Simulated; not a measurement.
# Run report: In27As26S, single-point calculation (part 1 of 2)

In27As26S (defect cell, 54 atoms in the cell), computed with DFT PBE, scalar-relativistic, plane waves, PAW, spin-polarised.

The structure derives from an entry of the Crystallography Open Database.

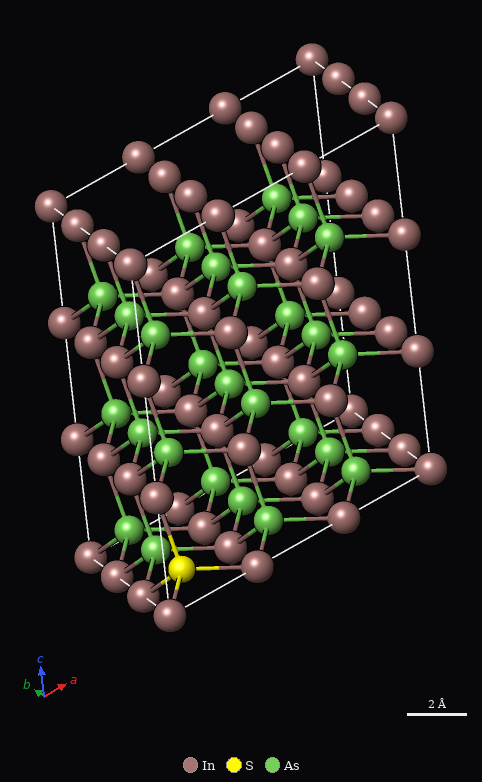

*The structure as given in the input (ball-and-stick view of the cell of the calculation, seen slightly off an axis).*

The input:
```yaml
crystal:
  lattice:
    - [0.0, 9.054, 9.054]
    - [9.054, 0.0, 9.054]
    - [9.054, 9.054, 0.0]
  atoms:
    - { symbol: In, position: [-0.0003212084, -0.0003251337, -0.0003415272], spin: 0.2 }
    - { symbol: In, position: [-0.0007728838, -0.0003204729, 0.3351506343], spin: 0.2 }
    - { symbol: In, position: [-7.49e-06, 0.0001377917, 0.6669787292] }
    - { symbol: In, position: [-0.0003036926, 0.3348770555, -0.0009668017], spin: 0.2 }
    - { symbol: In, position: [-0.000393169, 0.3338015226, 0.3333232902] }
    - { symbol: In, position: [-0.0003015925, 0.3338388665, 0.6660170672] }
    - { symbol: In, position: [1.7584e-06, 0.6667971534, -4.18116e-05] }
    - { symbol: In, position: [-0.0003922996, 0.6664094128, 0.3336189876] }
    - { symbol: In, position: [-6.59314e-05, 0.666930602, 0.6665569684] }
    - { symbol: In, position: [0.3348005424, -0.000117923, -0.0007503382], spin: 0.2 }
    - { symbol: In, position: [0.3336650673, -0.0004346488, 0.3336081494] }
    - { symbol: In, position: [0.3337150816, -0.0003039009, 0.6661366617] }
    - { symbol: In, position: [0.3336131744, 0.3338859673, -0.0005377759] }
    - { symbol: In, position: [0.3333590624, 0.333431312, 0.3332441052] }
    - { symbol: In, position: [0.3338293184, 0.3340543775, 0.6658782702] }
    - { symbol: In, position: [0.3336908196, 0.6665058876, -0.0005379666] }
    - { symbol: In, position: [0.333618219, 0.6667238063, 0.3335555854] }
    - { symbol: In, position: [0.3331636815, 0.6667495273, 0.6667546598] }
    - { symbol: In, position: [0.6667148746, 0.0001722025, 2.56614e-05] }
    - { symbol: In, position: [0.6663090524, -0.0003233452, 0.3335996713] }
    - { symbol: In, position: [0.6664801181, 0.0001545087, 0.6667662492] }
    - { symbol: In, position: [0.6663987074, 0.3338129319, -0.0004764755] }
    - { symbol: In, position: [0.6664543619, 0.3339454556, 0.3333799119] }
    - { symbol: In, position: [0.6667919188, 0.3332117277, 0.6667121629] }
    - { symbol: In, position: [0.6664301614, 0.6669145082, -5.7567e-06] }
    - { symbol: In, position: [0.666851162, 0.6667769291, 0.3330466706] }
    - { symbol: In, position: [0.6668013909, 0.6668393447, 0.6666470162] }
    - { symbol: S, position: [0.0832651042, 0.0835536291, 0.0835010702], spin: 0.2 }
    - { symbol: As, position: [0.0836993983, 0.0838494065, 0.415774192] }
    - { symbol: As, position: [0.0838034714, 0.0839063662, 0.7505130358] }
    - { symbol: As, position: [0.0837501591, 0.4156182433, 0.0834878537] }
    - { symbol: As, position: [0.083463753, 0.4166972019, 0.416291383] }
    - { symbol: As, position: [0.0838738459, 0.4158353961, 0.7497773327] }
    - { symbol: As, position: [0.0838130205, 0.7503872252, 0.0837441262] }
    - { symbol: As, position: [0.0836911737, 0.7505094567, 0.4154119108] }
    - { symbol: As, position: [0.083283196, 0.7501603451, 0.7499933313] }
    - { symbol: As, position: [0.4154810475, 0.0839618536, 0.083711741] }
    - { symbol: As, position: [0.4165636535, 0.0835333411, 0.4164277838] }
    - { symbol: As, position: [0.415360576, 0.0840889709, 0.7500669944] }
    - { symbol: As, position: [0.4166165484, 0.4167679031, 0.0833595877] }
    - { symbol: As, position: [0.4167348984, 0.4170417469, 0.4161523051] }
    - { symbol: As, position: [0.4169291187, 0.4168906556, 0.7497508867] }
    - { symbol: As, position: [0.4152347769, 0.7506619386, 0.0836883201] }
    - { symbol: As, position: [0.4169251072, 0.7498097659, 0.4168953557] }
    - { symbol: As, position: [0.4169206175, 0.7498923238, 0.749740382] }
    - { symbol: As, position: [0.7504601544, 0.0838968252, 0.0837157409] }
    - { symbol: As, position: [0.7499915857, 0.0839744508, 0.4156293181] }
    - { symbol: As, position: [0.7499903288, 0.0833569428, 0.7500517897] }
    - { symbol: As, position: [0.750408596, 0.4157522253, 0.0834770017] }
    - { symbol: As, position: [0.7498372071, 0.4168710454, 0.4168570893] }
    - { symbol: As, position: [0.7498663157, 0.4169642358, 0.7497598652] }
    - { symbol: As, position: [0.7499753808, 0.7501800083, 0.0832005059] }
    - { symbol: As, position: [0.7498358165, 0.7498967585, 0.4168268655] }
    - { symbol: As, position: [0.7499320495, 0.7501681449, 0.7500566073] }
magnetization:
  spin_polarized: true
basis:
  ecutwfc: 420
  fft_grid_basis: typed
kpoints:
  mp_grid: { grid: [1, 1, 1] }
hamiltonian:
  xc: pbe
  pseudopotentials: { kind: paw }
scf:
  occupations: { method: gaussian, width: 0.05 }
output:
  forces: true
  stress: false
  eigenvalues: true
  bader: true
  write_density: true
  volumetric_format: npy
  populations: true
```

Hardware: 8 threads of Intel Xeon (Granite Rapids), 32 GiB of memory available, shared host.

Run as:
```bash
dft run input.yaml --threads 8 --pin off --max-ram 16384MiB --backend cpu --events-out ev --progress --plain --runs-dir out
```

What the program printed:
```
Engine: dft, x86_64-unknown-linux-gnu
Pseudopotentials: kind: paw
Pseudopotential: In, paw, valence charge 13, recommended cutoff 420 eV (normal), In.paw
Pseudopotential: S, paw, valence charge 6, recommended cutoff 420 eV (normal), S.paw
Pseudopotential: As, paw, valence charge 15, recommended cutoff 420 eV (normal), As.paw
Functional definition: PBE
  parameter kappa = 0.804
  parameter beta = 0.06672455060314922
  exchange = pbe_x(kappa = kappa, mu = beta*pi^2/3)
  correlation = pbe_c(beta = beta)
Crystal: 54 atoms, lattice volume = 1484.402 Å³
Basis set: ecut = 420 eV, 29003 PW (Γ), exchange–correlation on 180×180×180 points (8 copies of the dense FFT grid, shifted against one another)
Bands: 449, of which v1, the nominal top of the filled ones, is band 374 counted from 1 (373 counted from 0)
Symmetry: 1 space group operations
Space group: P1 (ITA 1), of the structure as read, at distance tolerance 1.1e-4 Å
Magnetic group: BNS 1.1 (UNI 1), of the structure as read, at distance tolerance 1.1e-4 Å
k-points: 1
Non-local potential: In, projectors of the file, l = 0: 2, l = 1: 2, l = 2: 2, l = 3: 2
Non-local potential: S, projectors of the file, l = 0: 2, l = 1: 2, l = 2: 2
Non-local potential: As, projectors of the file, l = 0: 2, l = 1: 2, l = 2: 3, l = 3: 1
PAW form: soft (Blöchl's): semilocal exchange-correlation on the pseudo side does not see the compensation charge
PAW one-centre angular grid: In, 590 points (default); XC on 64 Gauss nodes
PAW one-centre angular grid: S, 110 points (default); XC on 64 Gauss nodes
PAW one-centre angular grid: As, 590 points (default); XC on 64 Gauss nodes
Initial density: superposition of atomic densities (chi_scale 0.1, normalization cell, long waves kept (reshape's long-wave potential 0.17 eV rms))
Starting moments: Σ|m| = 1 μB on 5 of 54 sites
Initial wavefunctions: pseudopotential atomic-orbital guess
Functional: x = pbe(κ = 0.804, μ = 0.2195149727645171), c = pbe(β = 0.06672455060314922)
SCF iter   1: F=—  HF=-278314.388159 eV  |F-HF|=—  |Δ(HF+E_count)|=         —  Δρ=1.88e-2 (↑1.88e-2 ↓1.84e-2)  dr2=3.98e1  dr2_m=9.85e-2  M=0.084 μB ∫|m|=0.142 μB  β_m=0.30  ethr=3.10e-3  ⟨swp⟩=7.0  Hψ=3794  notcnv=0
preconditioner: auto → Kerker (q_TF=auto, 2.433 Å⁻¹)  [metal: Δε(μ)=0.007 eV  Ē_g=13.501 eV  σ=0.050 eV  W_gap=0.08  n_scr=338 (ndim 8)  ℏωp=21.3 eV  f_vac=0.006  D(μ)=22.50/eV (n_scr^D=112)]
spin=Collinear: Kerker preconditioning applied to the charge; magnetization (m = ρ↑ − ρ↓) channel mixes plain (no charge-response kernel on spin).
SCF iter   2: F=—  HF=-278309.659420 eV  |F-HF|=—  |Δ(HF+E_count)|=    4.73e0  Δρ=1.45e-2 (↑1.45e-2 ↓1.43e-2)  dr2=2.42e1  dr2_m=4.91e-2  M=0.127 μB ∫|m|=0.146 μB  β_m=0.30  ethr=3.10e-3  ⟨swp⟩=2.0  Hψ=1042  notcnv=0  defer=134
preconditioner: auto → Resta (q_TF=auto, 2.433 Å⁻¹)  ε∞=3.4  [insulator: Δε(μ)=1.317 eV  Ē_g=13.649 eV  σ=0.050 eV  W_gap=0.63  n_scr=338 (ndim 8)  ℏωp=21.3 eV  f_vac=0.009  D(μ)=39.39/eV (n_scr^D=258)  ε∞_Penn≈3.4]
spin=Collinear: Resta preconditioning applied to the charge; magnetization (m = ρ↑ − ρ↓) channel mixes plain (no charge-response kernel on spin).
SCF iter   3: F=—  HF=-278304.181152 eV  |F-HF|=—  |Δ(HF+E_count)|=    5.48e0  Δρ=4.39e-3 (↑3.96e-3 ↓4.39e-3)  dr2=1.37e0  dr2_m=2.47e-2  M=0.055 μB ∫|m|=0.079 μB  β_m=0.30  ethr=3.10e-3  ⟨swp⟩=4.0  Hψ=1012  notcnv=0  defer=134
SCF iter   4: F=—  HF=-278303.847449 eV  |F-HF|=—  |Δ(HF+E_count)|=   3.34e-1  Δρ=2.44e-3 (↑2.37e-3 ↓2.44e-3)  dr2=3.38e-1  dr2_m=1.25e-2  M=0.043 μB ∫|m|=0.063 μB  β_m=0.30  ethr=1.84e-4  ⟨swp⟩=2.0  Hψ=1798  notcnv=0  defer=134
SCF iter   5: F=—  HF=-278303.957767 eV  |F-HF|=—  |Δ(HF+E_count)|=   1.10e-1  Δρ=1.67e-3 (↑1.67e-3 ↓1.48e-3)  dr2=1.01e-1  dr2_m=6.30e-3  M=0.036 μB ∫|m|=0.052 μB  β_m=0.30  ethr=4.52e-5  ⟨swp⟩=2.0  Hψ=1268  notcnv=0  defer=134
SCF iter   6: F=—  HF=-278304.025998 eV  |F-HF|=—  |Δ(HF+E_count)|=   6.82e-2  Δρ=7.25e-4 (↑7.25e-4 ↓5.97e-4)  dr2=1.08e-2  dr2_m=3.17e-3  M=0.030 μB ∫|m|=0.043 μB  β_m=0.30  ethr=1.35e-5  ⟨swp⟩=2.0  Hψ=1528  notcnv=0  defer=134
SCF iter   7: F=—  HF=-278304.035776 eV  |F-HF|=—  |Δ(HF+E_count)|=   9.78e-3  Δρ=4.22e-4 (↑4.17e-4 ↓4.22e-4)  dr2=2.32e-3  dr2_m=1.60e-3  M=0.026 μB ∫|m|=0.036 μB  β_m=0.30  ethr=1.45e-6  ⟨swp⟩=2.0  Hψ=1512  notcnv=0  defer=134
Mixer restart at iter 7: flushing history
spin-set hold released at iteration 7 (site moments contracting): the magnetisation degrees of freedom join the quasi-Newton model from the next iteration; the mixer history was flushed
SCF iter   8: F=—  HF=-278304.036972 eV  |F-HF|=—  |Δ(HF+E_count)|=   1.20e-3  Δρ=3.11e-4 (↑2.94e-4 ↓3.11e-4)  dr2=1.32e-3  dr2_m=8.11e-4  M=0.022 μB ∫|m|=0.031 μB  β_m=0.65  ethr=3.11e-7  ⟨swp⟩=2.0  Hψ=896  notcnv=0  defer=134
SCF iter   9: F=—  HF=-278304.039562 eV  |F-HF|=—  |Δ(HF+E_count)|=   2.59e-3  Δρ=3.50e-5 (↑3.50e-5 ↓3.21e-5)  dr2=9.96e-5  dr2_m=2.15e-6  M=0.011 μB ∫|m|=0.014 μB  β_m=0.69  ethr=1.77e-7  ⟨swp⟩=2.0  Hψ=1252  notcnv=0  defer=134
SCF iter  10: F=—  HF=-278304.040474 eV  |F-HF|=—  |Δ(HF+E_count)|=   9.12e-4  Δρ=1.85e-5 (↑1.80e-5 ↓1.85e-5)  dr2=2.90e-5  dr2_m=4.73e-7  M=0.008 μB ∫|m|=0.010 μB  β_m=0.85  ethr=1.33e-8  ⟨swp⟩=2.0  Hψ=1646  notcnv=0  defer=134
SCF iter  11: F=—  HF=-278304.040559 eV  |F-HF|=—  |Δ(HF+E_count)|=   8.51e-5  Δρ=5.95e-6 (↑5.40e-6 ↓5.95e-6)  dr2=4.07e-6  dr2_m=4.83e-8  M=0.005 μB ∫|m|=0.005 μB  β_m=0.79  ethr=3.89e-9  ⟨swp⟩=3.0  Hψ=1514  notcnv=0  defer=134
SCF iter  12: F=-278304.040563 eV  HF=-278304.040563 eV  |F-HF|=6.00e-8  |Δ(HF+E_count)|=   4.05e-6  Δρ=1.74e-6 (↑1.59e-6 ↓1.74e-6)  dr2=9.44e-8  dr2_m=2.16e-8  M=0.003 μB ∫|m|=0.003 μB  ethr=1.34e-11  ⟨swp⟩=13.0  Hψ=5230  notcnv=0
SCF 1 converged in 12 iterations: F = -278304.040563 eV  dr2 = 9.44e-8
  greatest PAW one-centre occupation: 0.999 electrons in one spin orbital (limit 2), on the As atom at site 34 (counted from 0), in its partial waves of l = 2
```

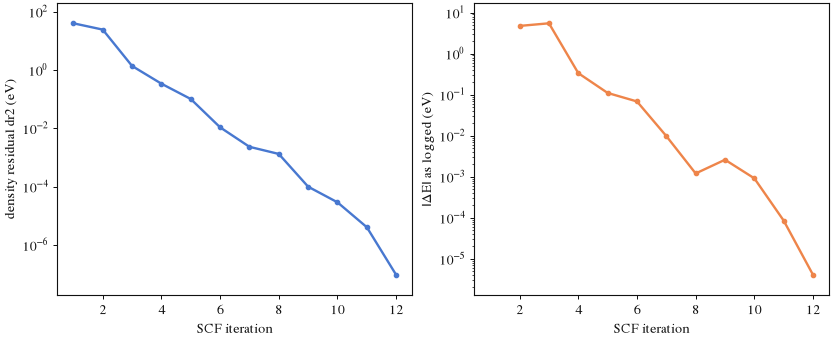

*Convergence of the self-consistent field: density residual dr2 and size of the energy change against the SCF iteration.*

The residual falls at every step.

```
WARN: the starting moments were not kept: the SCF closed with an absolute magnetisation of 3.2e-3 μB, where they sum to 1 μB in size (5 sites). That is at most 0.1 of that sum. Measured as dr2_m measures the in/out step, that magnetisation stands 5.3e-8 eV from none, at or under the dr2_threshold of 1.0e-7 eV: it is no larger than a step whose dr2_m would equal this threshold. The system may hold no moment; this SCF shows only that its start led to no more than that. To try another start: raise the starting moments (crystal.atoms[].spin, magnetization.per_species, magnetization.initial_magnetization, or on a non-collinear deck that types none of these the spinor_matrix: blocks that start its atoms; where the total moment is fixed, keep their sum and leave initial_magnetization as it is; typed ones take the place of any that the run laid by itself, positive ones on a crystal's lanthanoids without a Hubbard term where scf.initial_density.shell_occupations: [] is typed) or, if the notice of its spin-set hold's release reads "site moments contracting" or "site moments show no strong build", lengthen the hold (scf.mixing.spin_hold: { on: { confirm: 4 } }). Each may lead to a state that holds a moment. A second SCF, from the converged charge density, with the starting moments and any scf.initial_density.shell_occupations laid on it anew, would have followed, and was not run: the deck does not ask for one (magnetization.retry_lost_moments is false, the default). To let it run, set magnetization.retry_lost_moments: true and run the deck again, where that key's refused combinations let it; where memory then withholds it, that run's warning says so.
SCF converged after 12 iterations
Magnetization: 0.0027 μB (373.5013 up, 373.4987 down)
Absolute magnetization: 0.0032 μB (∫|ρ↑−ρ↓|, with the PAW one-centre terms)
Spin contamination: 0.0000 ħ² per cell (⟨S²⟩ above its minimum at these occupations)
Per-site moments (μB) at R_I (Å): [(-1.12914480335663e-6, 1.0745010648020075), (-1.1068348981656408e-6, 1.0746336410317716), (4.90958619694798e-7, 1.078040823812024), (-1.1255529406767368e-6, 1.074954853898032), (3.548335201414976e-6, 1.0769358673780003), (3.5232876537092383e-6, 1.07695652996696), (4.6949445945664206e-7, 1.0779851420485607), (3.541882600310623e-6, 1.076900136588281), (4.939419399650976e-7, 1.0781456518765073), (-1.1365941393813538e-6, 1.074672916358826), (3.5456473707384845e-6, 1.0767887735379238), (3.5222218975134528e-6, 1.0768848050534698), (3.528774654462523e-6, 1.076892347744743), (5.242586437468333e-6, 1.0776386725685754), (3.527003331663581e-6, 1.076958302343525), (3.518418642133874e-6, 1.076936541303463), (3.5370306140918375e-6, 1.0767717567318118), (3.3865283279590717e-6, 1.0775303153596556), (4.637726288435478e-7, 1.0780243697518854), (3.549933903396279e-6, 1.0770424648554002), (4.922161549889557e-7, 1.0780780231369245), (3.5300531316404346e-6, 1.077117886509644), (3.542532184250769e-6, 1.0769308147323948), (3.3915836590460307e-6, 1.0775105032744932), (4.6979318783041225e-7, 1.0778680926489466), (3.4057088614408914e-6, 1.0774735187201696), (3.3913472624333833e-6, 1.0773630786280137), (-1.4066640830593442e-5, 1.0837764029858175), (5.541764201515864e-5, 1.075029483996469), (5.520331377272483e-5, 1.0745010648020075), (5.496965192390048e-5, 1.074954853898032), (6.46843298826154e-5, 1.076900136588281), (5.5349595417310164e-5, 1.074971598861064), (5.5038779890194285e-5, 1.0751046278147747), (5.528970814342156e-5, 1.0746336410317716), (6.854747664917303e-5, 1.0776213977589668), (5.490728271455318e-5, 1.07483931069128), (6.450639004308012e-5, 1.0767887735379238), (5.5200759868596186e-5, 1.074672916358826), (6.4569101270013e-5, 1.0770108457430076), (6.460057494623656e-5, 1.0767717567318118), (7.962565450525049e-5, 1.076892347744743), (5.495981180275938e-5, 1.0748413065240763), (7.966230960875528e-5, 1.076983825623665), (7.964053296278628e-5, 1.076936541303463), (5.484211141340881e-5, 1.07481140388586), (5.52724934220336e-5, 1.074905740087088), (6.852425150120401e-5, 1.0775105032744932), (5.501698948230779e-5, 1.0751136186555539), (7.974697516942448e-5, 1.0771439450312248), (7.97534944873945e-5, 1.077117886509644), (6.831215447710397e-5, 1.0774735187201696), (7.96419776211511e-5, 1.0771534842101438), (6.851198555195006e-5, 1.0775722140190531)]
Free energy (F): -278304.040563 eV
Harris-Foulkes:  -278304.040563 eV  (|F-HF|=6.00e-8)
Internal energy: -278303.987563 eV  (E = F + TS)
E sigma→0 (E₀):  -278304.014063 eV
Entropy (-TS):   -0.053000 eV (-0.981 meV/atom)
Fermi energy:    7.962692 eV
--- Per-component energies (eV) ---
  E_band       = -8041.910392
  E_kinetic    = 9414.763914
  E_local      = -87157.297318  (includes V_loc(G=0)·N_el)
  E_nonlocal   = -7484.013965
  E_hartree    = 42118.587429
  E_xc         = -7980.369485
  E_vxc        = -4845.025456  (∫ρ·V_xc dr)
  E_paw        = -160526.744132  (= ΣΔE_a)
  E_vpaw       = -2207.480637  (= ΣTr[D̂ρ^β])
  E_aug_tail   = 0.000935  (compensation charges beyond the density's cutoff)
  E_ewald      = -66688.914943
  E_smearing   = -0.053000  (= −TS)
  E_closure    = -0.000000  (closes the sum)
  Σ components = -278304.040563   (vs F -278304.040563, Δ=0.00e0)
```

Cost: the run behind this (54 atoms in its input) needed 98 s of wall time on 8 threads of Intel Xeon 6975P-C (Granite Rapids). The machine was shared, and the program was a development build.
